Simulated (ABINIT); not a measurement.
# Quasiparticle gap of SnS (Pnma) in ABINIT

Aim: the G0W0 gap of SnS (Pnma) on PBE, step by step.

Method: PBE and many-body steps on it, plane waves, in ABINIT 10.8.3.

**Experimental background.**

- Gap 1.09 eV: fundamental indirect gap at room temperature; optical absorption; 300 K; bulk crystal (exfoliated Bridgman single crystal) (“Linear dichroism of the optical properties of SnS and SnSe van der Waals crystals”, 2024, arxiv:2409.17412).

- Gap 1.48 eV: direct optical gap for light polarized along armchair (y), Gamma-Y valley, Tauc plot; polarized reflection/transmission, direct Tauc plot; 300 K; bulk crystal (“Accessing valley degree of freedom in bulk Tin(II) sulfide at room temperature”, 2018, pmc:5899090).

- Gap 1.07 eV: experimental band gap of bulk SnS, quoted; ceramic (bulk SnS from earlier work) (quoted in “Enhanced Thermoelectric Performance of Tin(II) Sulfide Thin Films Prepared by Aerosol Assisted Chemical Vapor Deposition”, 2023, pmc:10131136).

- Gap 1.29 eV: direct gap from Tauc plot, p-type film, Tsub 333 C; UV-Vis-IR transmittance, Tauc plot; film (RF-sputtered Cl-containing p-type film without S plasma, 190 nm) on SiO2 glass (“n-type electrical conduction in SnS thin films”, 2021, arxiv:2107.05280).

- Gap 1.05 eV: indirect optical gap; diffuse reflectance UV-Vis spectroscopy; ceramic (sintered textured pellet) (“Topotactic anion-exchange in thermoelectric nanostructured layered tin chalcogenides with reduced selenium content”, 2018, pmc:5939836).

This is a selection; 5 further reports are not listed.

### 1. The structure

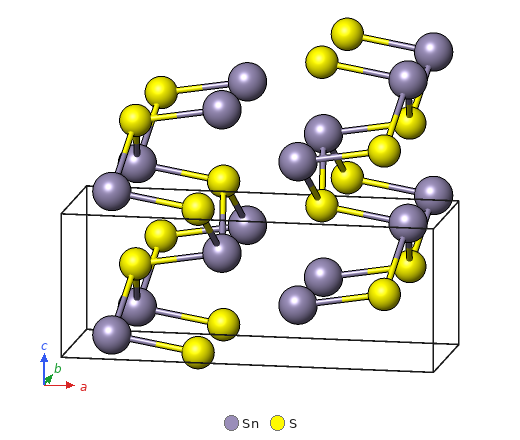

Start, viewed slightly off an axis; tin purple, sulfur yellow. 1×2×2 cells are drawn.

The cell and positions come from the Crystallography Open Database and are kept as given unless a step says otherwise.

### 2. Ground state

This step: ABINIT 10.8.3; DFT, PBE, plane waves, norm-conserving pseudopotentials.

The ground-state density comes first.

Input file run.abi:

```
acell 3*1.0 Angstrom
rprim 
  11.200000000000 0.000000000000 0.000000000000
  0.000000000000 3.987000000000 0.000000000000
  0.000000000000 0.000000000000 4.334000000000
ntypat 2
znucl 50 16
natom 8
typat 1 1 1 1 2 2 2 2
xred 
  0.119400000000 0.250000000000 0.119800000000
  0.380600000000 0.750000000000 0.619800000000
  0.619400000000 0.250000000000 0.380200000000
  0.880600000000 0.750000000000 0.880200000000
  0.850800000000 0.250000000000 0.479300000000
  0.649200000000 0.750000000000 0.979300000000
  0.350800000000 0.250000000000 0.020700000000
  0.149200000000 0.750000000000 0.520700000000
pp_dirpath "pseudos"
pseudos "Sn.upf, S.upf"
ecut 38
ngkpt 2 6 6
nshiftk 1
shiftk 0 0 0
kptopt 1
chksymbreak 0
nband 64
occopt 1
tolvrs 1e-10
nstep 60
prtwf 0
optforces 0
optstress 0
indata_prefix "in"
outdata_prefix "out"
tmpdata_prefix "tmp"
```

Launch:

```console
$ OMP_NUM_THREADS=1 mpirun -n 24 abinit run.abi > log
```

Numbers of over 12 decimals in the logs are rounded to 6 here.

The log of the run:

```text
.Version 10.8.3 of ABINIT. v10.8.2 released Aug 2026.

 Symmetries : space group Pn m a (# 62); Bravais oP (primitive ortho.)
================================================================================
 Values of the parameters that define the memory need of the present run
     intxc =       0    ionmov =       0      iscf =       7    lmnmax =       6
     lnmax =       6     mgfft =     120  mpssoang =       3    mqgrid =    5874
     natom =       8  nloc_mem =       1    nspden =       1   nspinor =       1
    nsppol =       1      nsym =       8    n1xccc =    2501    ntypat =       2
    occopt =       1   xclevel =       2
-    mband =          64        mffmem =           1         mkmem =           2
       mpw =       14674          nfft =      259200          nkpt =          32
================================================================================
  Rough estimation (10% accuracy) of disk space for files :
================================================================================

--------------------------------------------------------------------------------
------------- Echo of variables that govern the present computation ------------
--------------------------------------------------------------------------------
 -outvars: echo values of preprocessed input variables --------
            acell      1.8897261259E+00  1.8897261259E+00  1.8897261259E+00 Bohr

      chksymbreak           0
             ecut      3.80000000E+01 Hartree
-          fftalg         312

              ixc     -101130
              kpt      0.00000000E+00  0.00000000E+00  0.00000000E+00
                       5.00000000E-01  0.00000000E+00  0.00000000E+00
                       0.00000000E+00  1.66666667E-01  0.00000000E+00
                       5.00000000E-01  1.66666667E-01  0.00000000E+00
                       0.00000000E+00  3.33333333E-01  0.00000000E+00
                       5.00000000E-01  3.33333333E-01  0.00000000E+00
                       0.00000000E+00  5.00000000E-01  0.00000000E+00
                       5.00000000E-01  5.00000000E-01  0.00000000E+00
                       0.00000000E+00  0.00000000E+00  1.66666667E-01
   [... 21 further rows ...]
                       0.00000000E+00  5.00000000E-01  5.00000000E-01
                       5.00000000E-01  5.00000000E-01  5.00000000E-01
         kptrlatt        2    0    0      0    6    0      0    0    6
          kptrlen      4.23298652E+01
P           mkmem           2
            natom           8
            nband          64
            ngfft         120      45      48
             nkpt          32
            nstep          60
             nsym           8
           ntypat           2
              occ      2.000000  2.000000  2.000000  2.000000  2.000000  2.000000
                       2.000000  2.000000  2.000000  2.000000  2.000000  2.000000
                       2.000000  2.000000  2.000000  2.000000  2.000000  2.000000
                       2.000000  2.000000  2.000000  2.000000  2.000000  2.000000
                       2.000000  2.000000  2.000000  2.000000  2.000000  2.000000
                       2.000000  2.000000  2.000000  2.000000  2.000000  2.000000
                       2.000000  2.000000  2.000000  2.000000  2.000000  2.000000
                       2.000000  2.000000  2.000000  2.000000  2.000000  2.000000
                       2.000000  2.000000  2.000000  2.000000  2.000000  2.000000
                       2.000000  2.000000  0.000000  0.000000  0.000000  0.000000
                       0.000000  0.000000  0.000000  0.000000
        optforces           0
        optstress           0
            prtwf           0
            rprim      1.1200000000E+01  0.0000000000E+00  0.0000000000E+00
[...]
spgroup          62

           tolvrs      1.00000000E-10

             xred      1.1940000000E-01  2.5000000000E-01  1.1980000000E-01
[...]
znucl       50.00000   16.00000

================================================================================

 chkinp: Checking input parameters for consistency.

================================================================================
== DATASET  1 ==================================================================
-   mpi_nproc: 24, omp_nthreads: 1 (-1 if OMP is not activated)
-    --> not optimal distribution: autoparal keyword recommended in input file <--

--- !DatasetInfo
iteration_state: {dtset: 1, }
dimensions: {natom: 8, nkpt: 32, mband: 64, nsppol: 1, nspinor: 1, nspden: 1, mpw: 14674, }
cutoff_energies: {ecut:  38.0, pawecutdg:  -1.0, }
electrons: {nelect:   1.12000000E+02, charge:   0.00000000E+00, occopt:   1.00000000E+00, tsmear:   1.00000000E-02, }

 Real(R)+Recip(G) space primitive vectors, cartesian coordinates (Bohr,Bohr^-1):
 R(1)= 21.1649326  0.0000000  0.0000000  G(1)=  0.0472480  0.0000000  0.0000000
 R(2)=  0.0000000  7.5343381  0.0000000  G(2)=  0.0000000  0.1327257  0.0000000
 R(3)=  0.0000000  0.0000000  8.1900730  G(3)=  0.0000000  0.0000000  0.1220990
 Unit cell volume ucvol=  1.3060198E+03 bohr^3
 Angles (23,13,12)=  9.00000000E+01  9.00000000E+01  9.00000000E+01 degrees

 getcut: wavevector=  0.0000  0.0000  0.0000  ngfft= 120  45  48
         ecut(hartree)=     38.000   => boxcut(ratio)=   2.04318

[...]
nproj     2     2     2
  pspatm : epsatm=    9.04179067
         --- l  ekb(1:nproj) -->
[...]
pspatm: atomic psp has been read  and splines computed

   1.62859931E+04                                ecore*ucvol(ha*bohr**3)
--------------------------------------------------------------------------------

_setup2: Arith. and geom. avg. npw (full set) are   14611.625   14611.605

================================================================================

--- !BeginCycle
iteration_state: {dtset: 1, }
solver: {iscf: 7, nstep: 60, nline: 4, wfoptalg: 0, }
tolerances: {tolvrs: 1.00E-10, }

     iter   Etot(hartree)      deltaE(h)  residm     vres2
 ETOT  1  -926.64692615393    -9.266E+02 3.911E-01 7.414E+02
 ETOT  2  -930.36209346719    -3.715E+00 3.177E-02 2.634E+02
 ETOT  3  -930.39657193977    -3.448E-02 2.449E-02 2.162E+00
 ETOT  4  -930.39678943912    -2.175E-04 1.016E-02 4.850E-01
 ETOT  5  -930.39684771830    -5.828E-05 4.644E-03 3.703E-02
 ETOT  6  -930.39685568153    -7.963E-06 1.442E-03 2.166E-03
 ETOT  7  -930.39685584779    -1.663E-07 2.523E-03 6.428E-05
 ETOT  8  -930.39685585260    -4.802E-09 2.217E-03 1.772E-06
 ETOT  9  -930.39685585285    -2.516E-10 3.731E-04 1.216E-07
 ETOT 10  -930.39685585285     1.819E-12 6.465E-04 6.745E-09
 ETOT 11  -930.39685585287    -2.376E-11 1.191E-04 1.231E-09
 ETOT 12  -930.39685585286     1.432E-11 1.751E-04 3.864E-11

 At SCF step   12       vres2   =  3.86E-11 < tolvrs=  1.00E-10 =>converged.

--- !ResultsGS
iteration_state: {dtset: 1, }
comment   : Summary of ground state results
lattice_vectors:
- [ 21.1649326,   0.0000000,   0.0000000, ]
- [  0.0000000,   7.5343381,   0.0000000, ]
- [  0.0000000,   0.0000000,   8.1900730, ]
lattice_lengths: [  21.16493,    7.53434,    8.19007, ]
lattice_angles: [ 90.000,  90.000,  90.000, ] # degrees, (23, 13, 12)
lattice_volume:   1.3060198E+03
convergence: {deltae:  1.432E-11, res2:  3.864E-11, residm:  1.751E-04, diffor:  0.000E+00, }
etotal    :  -9.30396856E+02
entropy   :   0.00000000E+00
fermie    :   2.37518445E-01
cartesian_stress_tensor: null
pressure_GPa: null
xred      :
- [  1.1940E-01,   2.5000E-01,   1.1980E-01, Sn]
- [  3.8060E-01,   7.5000E-01,   6.1980E-01, Sn]
- [  6.1940E-01,   2.5000E-01,   3.8020E-01, Sn]
- [  8.8060E-01,   7.5000E-01,   8.8020E-01, Sn]
- [  8.5080E-01,   2.5000E-01,   4.7930E-01,  S]
- [  6.4920E-01,   7.5000E-01,   9.7930E-01,  S]
- [  3.5080E-01,   2.5000E-01,   2.0700E-02,  S]
- [  1.4920E-01,   7.5000E-01,   5.2070E-01,  S]
cartesian_forces: null
force_length_stats: {min: null, max: null, mean: null, }

 Integrated electronic density in atomic spheres:
 ------------------------------------------------
 Atom  Sphere_radius  Integrated_density
[...]
================================================================================

 ----iterations are completed or convergence reached----

 Mean square residual over all n,k,spin=   20.419E-08; max=  17.510E-05
 reduced coordinates (array xred) for    8 atoms
[...]
0.880600000000      0.750000000000      0.880200000000
       0.850800000000      0.250000000000      0.479300000000
       0.649200000000      0.750000000000      0.979300000000
       0.350800000000      0.250000000000      0.020700000000
       0.149200000000      0.750000000000      0.520700000000
 rms dE/dt=  0.0000E+00; max dE/dt=  0.0000E+00; dE/dt below (all hartree)
    1       0.000000000000      0.000000000000      0.000000000000
    2       0.000000000000      0.000000000000      0.000000000000
    3       0.000000000000      0.000000000000      0.000000000000
    4       0.000000000000      0.000000000000      0.000000000000
    5       0.000000000000      0.000000000000      0.000000000000
    6       0.000000000000      0.000000000000      0.000000000000
    7       0.000000000000      0.000000000000      0.000000000000
    8       0.000000000000      0.000000000000      0.000000000000

 cartesian coordinates (angstrom) at end:
    1      1.337280     0.996750     0.519213
    2      4.262720     2.990250     2.686213
    3      6.937280     0.996750     1.647787
    4      9.862720     2.990250     3.814787
    5      9.528960     0.996750     2.077286
    6      7.271040     2.990250     4.244286
    7      3.928960     0.996750     0.089714
    8      1.671040     2.990250     2.256714
 length scales=  1.889726125908  1.889726125908  1.889726125908 bohr
              =  1.000000000000  1.000000000000  1.000000000000 angstroms
 prteigrs : about to open file out_EIG
 Fermi (or HOMO) energy (hartree) =   0.23752   Average Vxc (hartree)=  -0.37072
 Eigenvalues (hartree) for nkpt=  32  k points:
 kpt#   1, nband= 64, wtk=  0.01389, kpt=  0.0000  0.0000  0.0000 (reduced coord)
  -4.51384   -4.51383   -4.51383   -4.51383   -2.88903   -2.88902   -2.88902   -2.88902
  -2.88874   -2.88874   -2.88873   -2.88873   -2.88715   -2.88715   -2.88713   -2.88712
  -0.54386   -0.54320   -0.54306   -0.54277   -0.54258   -0.54237   -0.54237   -0.54226
  -0.54217   -0.54214   -0.54205   -0.54167   -0.54152   -0.54134   -0.54057   -0.54053
  -0.54016   -0.54009   -0.53991   -0.53945   -0.26985   -0.25799   -0.22349   -0.20529
  -0.02695    0.01278    0.03493    0.06697    0.06772    0.10582    0.10951    0.11248
   0.12250    0.12396    0.15043    0.16106    0.16918    0.19561    0.21013    0.21977
   0.27390    0.34707    0.34870    0.35116    0.36259    0.37645    0.39139    0.42337
 prteigrs : prtvol=0 or 1, do not print more k-points.

--- !EnergyTerms
iteration_state     : {dtset: 1, }
comment             : Components of total free energy in Hartree
kinetic             :  3.23234406290420E+02
hartree             :  3.24086225441963E+02
xc                  : -1.20575009056154E+02
Ewald energy        : -4.84491846289142E+02
psp_core            :  1.24699433229705E+01
local_psp           : -9.67280625634510E+02
non_local_psp       : -1.78399499284031E+01
total_energy        : -9.30396855852855E+02
total_energy_eV     : -2.53173882066584E+04
band_energy         : -1.25511334361082E+02

== END DATASET(S) ==============================================================
================================================================================

 -outvars: echo values of variables after computation  --------
           etotal     -9.3039685585E+02
            nband          64
             nkpt          32
          spgroup          62
 [... the other variables as echoed above ...]

 Calculation completed.
```

Elapsed: 3.7 min, on 24 MPI ranks of Arm Neoverse N1, shared host; peak memory 3.8 GiB; 88 min of CPU time.

Numbers from this step:

```yaml
total_energy: -25317.3882 eV
gap: 0.8438 eV
k_of_the_valence_top: 0.5, 0, 0.5
k_of_the_conduction_bottom: 0, 0.3333, 0
least_direct_gap: 0.9799 eV
```

The gap is indirect, with the least direct gap 0.14 eV higher.

(Continued in part 2 of 3.)

[Paths, hosts, dates, memory and timing lines, banners, echoed tables and standing remarks are left out of the program output.]

[Logs are printed without paths, hosts, clocks, repeated set-up lines and the standing remarks that a program may print on its own settings, such as how far it seeks lower states.]

[Runs of the session that timed out or met a known fault of the program may be left out.]

[Hosts, paths, dates, database ids (printed as entryN), source tags and the programs' standing remarks are cut or masked in the printed files.]

[G0W0 gaps are taken among the corrected bands and points alone; a level outside them can change the order at an edge.]

[Where the unnamed code stands beside ABINIT at settings called matched, ABINIT's density can come from a denser mesh and the files from another edition; pairs whose starting gaps differed by over 0.03 eV were left out, so agreement reads better than it is.]
